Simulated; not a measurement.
# Run report: AlGaN$_{2}$, single-point calculation

AlGaN$_{2}$ (P1, 8 atoms in the cell), computed with DFT PBEsol, scalar-relativistic, plane waves, PAW, PAW set soft_1, no spin polarisation.

The structure derives from a Materials Project entry. Figures and captions count atoms from 1; the log counts them from 0 in places.

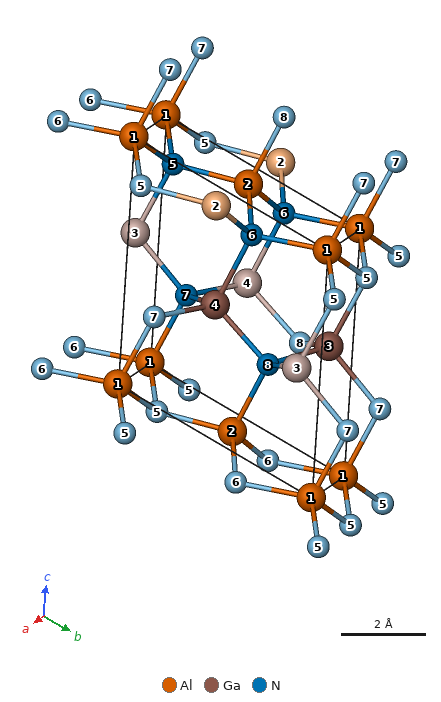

The structure as given in the input (ball-and-stick view of the cell of the calculation, seen slightly off an axis; neighbours outside the cell are drawn fainter; atoms are numbered from 1 in the order of the input). An atom can appear more than once, as a periodic image. Near neighbours in the periodic cell (some may lie outside the picture): Al has 4 N at 1.89 to 1.92 Å; Ga has 4 N at 1.91 to 1.99 Å; N has 3 Al at 1.90 to 1.92 Å and 1 Ga at 1.93 to 1.99 Å; N has 1 Al at 1.89 to 1.91 Å and 3 Ga at 1.91 to 1.96 Å.

The input:
```yaml
crystal:
  lattice:
    - [-3.1466088234, 0.0, 0.0]
    - [0.0, 5.4500863537, 0.0]
    - [1.5733044117, -2.7250431768, -5.0963961536]
  atoms:
    - { symbol: Al, position: [-0.0002229821, -0.0044395686, 0.0015059441] }
    - { symbol: Al, position: [0.5006970289, 0.5049136154, -0.0005578505] }
    - { symbol: Ga, position: [0.2841936501, 0.9245878339, 0.5175389078] }
    - { symbol: Ga, position: [0.7185979861, 0.4115371357, 0.4880443646] }
    - { symbol: "N", position: [0.449572699, 0.1153938997, 0.8967578276] }
    - { symbol: "N", position: [0.9378861145, 0.6053982471, 0.8781597994] }
    - { symbol: "N", position: [0.1680815264, 0.1809350171, 0.3718649188] }
    - { symbol: "N", position: [0.704793967, 0.6919404763, 0.373886068] }
basis:
  ecutwfc: 520.0
kpoints:
  mp_grid: { grid: [8, 8, 8] }
hamiltonian:
  xc: pbesol
  pseudopotentials: { kind: paw, paw: { folder: soft_1 } }
scf:
  occupations: { method: gaussian, width: 0.05 }
output:
  forces: true
  stress: true
  eigenvalues: true
  write_density: true
  write_potential: true
  elf: true
  volumetric_format: npy
```

Run as:
```bash
dft run input.yaml --threads 2 --pin off --max-ram 4096MiB --backend cpu --events-out ev --progress --plain --runs-dir out
```

The program's output:
```
Warning: [file] the record states the generating functional pbe (its physics header spells it `PBE`), which answers neither for hamiltonian.xc's functional nor for the pbesol family's — results may be inconsistent (PPs are generated against a specific XC)
Warning: [file] the record states the generating functional pbe (its physics header spells it `PBE`), which answers neither for hamiltonian.xc's functional nor for the pbesol family's — results may be inconsistent (PPs are generated against a specific XC)
Warning: [file] the record states the generating functional pbe (its physics header spells it `PBE`), which answers neither for hamiltonian.xc's functional nor for the pbesol family's — results may be inconsistent (PPs are generated against a specific XC)
Engine: dft, aarch64-unknown-linux-gnu
Pseudopotentials: kind: paw
Pseudopotential: Al, paw, valence charge 3, recommended cutoff 420 eV (normal), [file]
Pseudopotential: Ga, paw, valence charge 13, recommended cutoff 420 eV (normal), [file]
Pseudopotential: N, paw, valence charge 5, recommended cutoff 420 eV (normal), [file]
Functional definition: PBEsol
  exchange = pbesol_x
  correlation = pbesol_c
Crystal: 8 atoms, lattice volume = 87.400 Å³
Basis set: ecut = 520 eV, 2337 PW (Γ), exchange–correlation on 48×90×90 points (8 copies of the dense FFT grid, shifted against one another)
Bands: 34, of which v1, the nominal top of the filled ones, is band 26 counted from 1 (25 counted from 0)
Symmetry: 1 space group operations
Space group: P1 (ITA 1), of the structure as read, at distance tolerance 4.4e-5 Å
k-points: 260 of 512 (time reversal used)
Non-local potential: Al, projectors of the file, l = 0: 2, l = 1: 2, l = 2: 1
Non-local potential: Ga, projectors of the file, l = 0: 2, l = 1: 2, l = 2: 3, l = 3: 1
Non-local potential: N, projectors of the file, l = 0: 2, l = 1: 2, l = 2: 1
PAW form: soft (Blöchl's): semilocal exchange-correlation on the pseudo side does not see the compensation charge
PAW frozen core: Al, regenerated for the run's functional, and the local potential with it (the file was generated under x = pbe(κ = 0.804, μ = 0.2195149727645171), c = pbe(β = 0.06672455060314922))
PAW frozen core: Ga, regenerated for the run's functional, and the local potential with it (the file was generated under x = pbe(κ = 0.804, μ = 0.2195149727645171), c = pbe(β = 0.06672455060314922))
PAW frozen core: N, regenerated for the run's functional, and the local potential with it (the file was generated under x = pbe(κ = 0.804, μ = 0.2195149727645171), c = pbe(β = 0.06672455060314922))
PAW one-centre angular grid: Al, 110 points (default); XC on 64 Gauss nodes
PAW one-centre angular grid: Ga, 590 points (default); XC on 64 Gauss nodes
PAW one-centre angular grid: N, 110 points (default); XC on 64 Gauss nodes
Initial density: superposition of atomic densities (chi_scale 0.1, normalization cell, long waves kept (reshape's long-wave potential 0.13 eV rms))
Initial wavefunctions: pseudopotential atomic-orbital guess
Functional: x = pbesol(κ = 0.804, μ = 0.12345679012345678), c = pbesol(β = 0.046)
SCF iter   1: F=—  HF=-10061.169317 eV  |F-HF|=—  |Δ(HF+E_count)|=         —  Δρ=1.19e-1  dr2=1.20e1  ethr=3.10e-3  ⟨swp⟩=6.2  Hψ=37063  notcnv=0  defer=12
preconditioner: auto → Resta (q_TF=auto, 2.502 Å⁻¹)  ε∞=4.1  [insulator: Δε(μ)=3.741 eV  Ē_g=16.390 eV  σ=0.050 eV  W_gap=1.00  n_scr=22 (ndim 8)  ℏωp=28.6 eV  f_vac=0.000  D(μ)=0.00/eV (n_scr^D=0)  ε∞_Penn≈4.1]
SCF iter   2: F=—  HF=-10057.833429 eV  |F-HF|=—  |Δ(HF+E_count)|=    3.34e0  Δρ=4.69e-2  dr2=1.14e0  ethr=3.10e-3  ⟨swp⟩=3.0  Hψ=20091  notcnv=0  defer=775
SCF iter   3: F=—  HF=-10057.532334 eV  |F-HF|=—  |Δ(HF+E_count)|=   3.01e-1  Δρ=1.97e-2  dr2=2.49e-1  ethr=2.18e-3  ⟨swp⟩=2.0  Hψ=9443  notcnv=0  defer=775
SCF iter   4: F=—  HF=-10057.468934 eV  |F-HF|=—  |Δ(HF+E_count)|=   6.34e-2  Δρ=2.55e-3  dr2=4.77e-3  ethr=4.79e-4  ⟨swp⟩=3.0  Hψ=16073  notcnv=0  defer=775
SCF iter   5: F=—  HF=-10057.471782 eV  |F-HF|=—  |Δ(HF+E_count)|=   2.85e-3  Δρ=2.32e-3  dr2=2.38e-3  ethr=9.17e-6  ⟨swp⟩=2.0  Hψ=16109  notcnv=0  defer=775
SCF iter   6: F=—  HF=-10057.470553 eV  |F-HF|=—  |Δ(HF+E_count)|=   1.23e-3  Δρ=3.22e-4  dr2=6.95e-5  ethr=4.58e-6  ⟨swp⟩=2.1  Hψ=13899  notcnv=0  defer=775
SCF iter   7: F=—  HF=-10057.470595 eV  |F-HF|=—  |Δ(HF+E_count)|=   4.17e-5  Δρ=1.82e-4  dr2=2.91e-5  ethr=1.34e-7  ⟨swp⟩=2.0  Hψ=15580  notcnv=0  defer=775
SCF iter   8: F=—  HF=-10057.470595 eV  |F-HF|=—  |Δ(HF+E_count)|=   3.19e-7  Δρ=6.35e-5  dr2=2.88e-6  ethr=5.60e-8  ⟨swp⟩=2.5  Hψ=14429  notcnv=0  defer=775
SCF iter   9: F=—  HF=-10057.470596 eV  |F-HF|=—  |Δ(HF+E_count)|=   8.12e-7  Δρ=1.18e-5  dr2=1.11e-7  ethr=5.53e-9  ⟨swp⟩=2.0  Hψ=11125  notcnv=0  defer=775
SCF iter  10: F=-10057.470596 eV  HF=-10057.470596 eV  |F-HF|=5.92e-9  |Δ(HF+E_count)|=   5.69e-8  Δρ=3.58e-6  dr2=9.46e-9  ethr=1.92e-10  ⟨swp⟩=14.1  Hψ=57211  notcnv=0
SCF 1 converged in 10 iterations: F = -10057.470596 eV  dr2 = 9.46e-9
  greatest PAW one-centre occupation: 0.995 electrons in one spin orbital (limit 2), on the Ga atom at site 3 (counted from 0), in its partial waves of l = 2
```

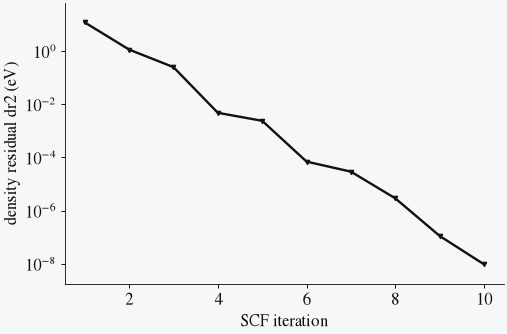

Convergence of the self-consistent field: density residual dr2 against the SCF iteration. The residual falls at every step.

```
SCF converged after 10 iterations
Free energy (F): -10057.470596 eV
Harris-Foulkes:  -10057.470596 eV  (|F-HF|=5.92e-9)
Internal energy: -10057.470596 eV  (E = F + TS)
E sigma→0 (E₀):  -10057.470596 eV
Fermi energy:    9.810350 eV
--- Per-component energies (eV) ---
  E_band       = -2.410014
  E_kinetic    = 792.157722
  E_local      = -4017.910307  (includes V_loc(G=0)·N_el)
  E_nonlocal   = -17.102794
  E_hartree    = 2317.950527
  E_xc         = -438.466942
  E_vxc        = -474.162273  (∫ρ·V_xc dr)
  E_paw        = -5321.647269  (= ΣΔE_a)
  E_vpaw       = -921.295152  (= ΣTr[D̂ρ^β])
  E_aug_tail   = -0.000102  (compensation charges beyond the density's cutoff)
  E_ewald      = -3374.328063
  E_core_change = 1.876632  (= ΣΔE_core)
  E_smearing   = -0.000000  (= −TS)
  E_closure    = 0.000000  (closes the sum)
  Σ components = -10057.470596   (vs F -10057.470596, Δ=0.00e0)
--- Forces (eV/Å), atoms counted from 1 ---
  atom   1  Al    -0.00861890     0.07999191     0.00854187
  atom   2  Al     0.00875387    -0.09418277    -0.02260035
  atom   3  Ga     0.57877614     0.08932233     0.65062907
  atom   4  Ga    -0.62471050     0.02252379    -0.55299600
  atom   5  N      0.01502760     0.00202288     0.05839221
  atom   6  N      0.00207174     0.00902964    -0.09972338
  atom   7  N     -0.07672277    -0.00705970    -0.03065769
  atom   8  N      0.10542305    -0.10164931    -0.01160210
  max |Σ_I F_I| component: 1.64e-5 eV/Å
--- Stress (GPa, compression-positive) ---
       -0.209985      -0.104915      -0.092793
       -0.104913      -0.158943      -0.118482
       -0.092795      -0.118520      -0.003714
  P = ⅓ Tr σ = -0.1242 GPa (-1.242 kbar)
--- Band table (eV; the first three rows and the last of 260) ---
  k-point 0: bands = ["-7.2432", "-6.1532", "-5.9668", "-5.3330", "-4.7847", "-4.7784", "-4.6859", "-4.6342", "-4.5162", "-4.5096", "-4.4548", "-3.9743", "-3.6908", "-3.1762", "1.6758", "1.8920", "2.6537", "6.4628", "6.5587", "6.7697", "6.9661", "7.3015", "7.3057", "8.2987", "8.4027", "8.4242", "11.1965", "12.8268", "13.3525", "13.8376", "16.1044", "17.3192", "17.9831", "18.3999"]
  k-point 1: bands = ["-7.1933", "-6.1577", "-5.9889", "-5.3549", "-4.7847", "-4.7784", "-4.6846", "-4.6339", "-4.5164", "-4.5098", "-4.4549", "-3.9598", "-3.8070", "-3.1693", "1.7937", "2.0505", "2.7951", "6.0563", "6.3590", "6.9885", "7.0523", "7.3244", "7.3299", "7.8999", "8.3762", "8.3984", "11.5370", "12.6870", "13.6555", "13.8769", "16.0611", "17.4993", "17.8907", "18.3485"]
  k-point 2: bands = ["-7.0534", "-6.1701", "-6.0592", "-5.4036", "-4.7847", "-4.7785", "-4.6815", "-4.6330", "-4.5169", "-4.5102", "-4.4554", "-4.0886", "-3.9092", "-3.1524", "1.9526", "2.6634", "3.1462", "5.3788", "6.1373", "6.8495", "7.0389", "7.2662", "7.3870", "7.3975", "8.3067", "8.3311", "12.2290", "12.8371", "13.8684", "13.9670", "16.0520", "17.4195", "17.6750", "18.6002"]
  k-point 259: bands = ["-6.1980", "-6.1623", "-5.5491", "-5.2748", "-4.6988", "-4.6683", "-4.6465", "-4.6131", "-4.4716", "-4.4397", "-3.9749", "-3.8757", "-3.1552", "-3.1229", "1.7820", "2.2766", "2.6482", "3.7307", "4.5360", "5.9403", "6.2520", "6.4929", "6.5618", "6.7845", "6.9808", "7.5493", "12.7953", "13.2953", "13.5328", "14.1873", "15.1402", "16.0730", "17.2350", "18.1196"]
```

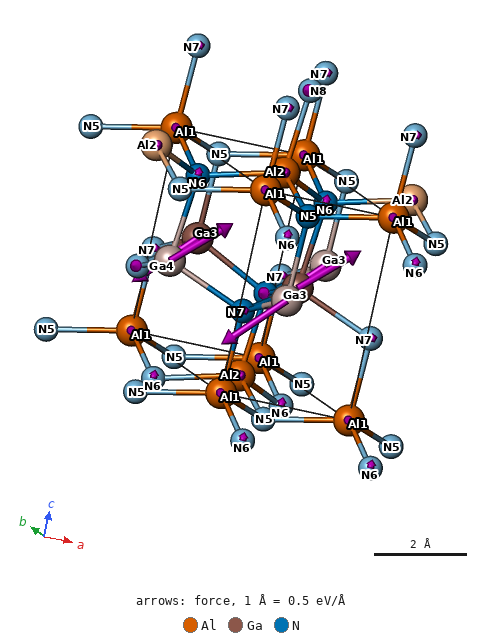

Forces on the atoms as pink arrows (ball-and-stick view of the cell of the calculation, seen slightly off an axis; neighbours outside the cell are drawn fainter; atoms are numbered from 1 in the order of the input); the smallest are left out. The largest act on Ga3 (0.88 eV/Å); Ga4 (0.83 eV/Å). The geometry is not a stationary point of this energy.

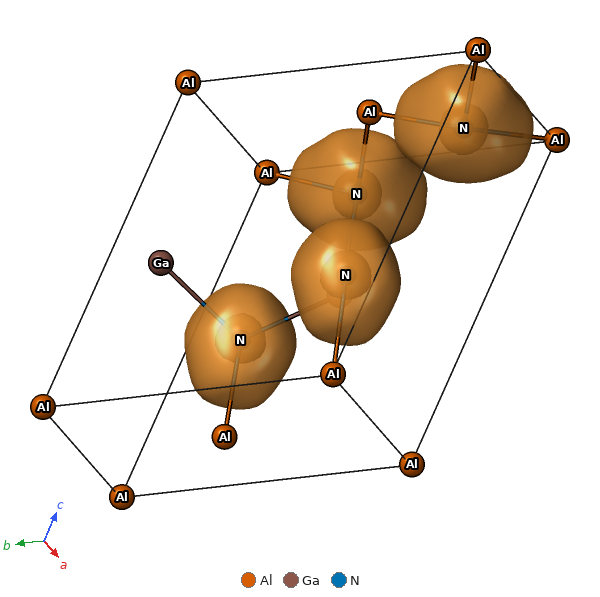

Isosurface of the ELF at 0.65 (orange), seen at an oblique angle. Only the valence region is drawn (cores and ρ < 0.01 e/Å³ removed). Sticks mark near contacts. The outline is the cell set on symmetry axes. Values along the shortest contacts: Al–N (1.89 Å): the ELF peaks at about 0.90 between the atoms (a shared but strongly polarised pair). Ga–N (1.91 Å): the ELF is about 0.50 at the midpoint. The fields are those of the smooth PAW valence density.

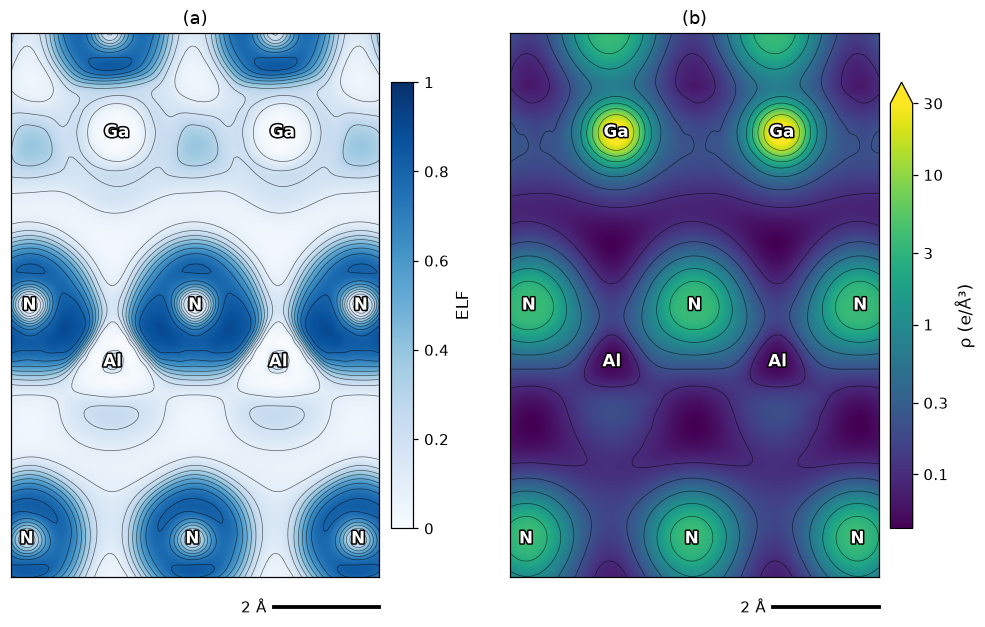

(a) ELF; (b) valence charge density (pseudo) on the (011) plane of the conventional cell. The section cuts through Al, Ga and N sites. Al–N (1.91 Å): ρ is about 0.66 e/Å³ halfway; the ELF peaks at about 0.90 between the atoms (a shared but strongly polarised pair). Away from the nuclei the density in this plane falls to 0.04 e/Å³ at its lowest.

Results in brief:

```json
{"quantity": "outcome", "value": "converged"}
{"quantity": "space group (tolerance 0.01 Å)", "value": "P1 (1)"}
{"quantity": "electrons treated", "value": "52"}
{"quantity": "free energy", "value": "−10057.4706 eV"}
{"quantity": "Fermi energy", "value": "9.810 eV"}
{"quantity": "gap on the k-point mesh", "value": "2.77 eV"}
{"quantity": "pressure", "value": "−0.12 GPa"}
{"quantity": "largest force (length of the vector)", "value": "0.875 eV/Å"}
{"quantity": "hardware", "value": "2 threads of Arm Neoverse N1, 98 GiB of memory available, shared host"}
{"quantity": "wall time", "value": "2.2 min (CPU time 4.2 min)"}
{"quantity": "peak memory", "value": "0.94 GiB"}
```

Remarks:

Warnings of the run: the PAW datasets were made with another functional.
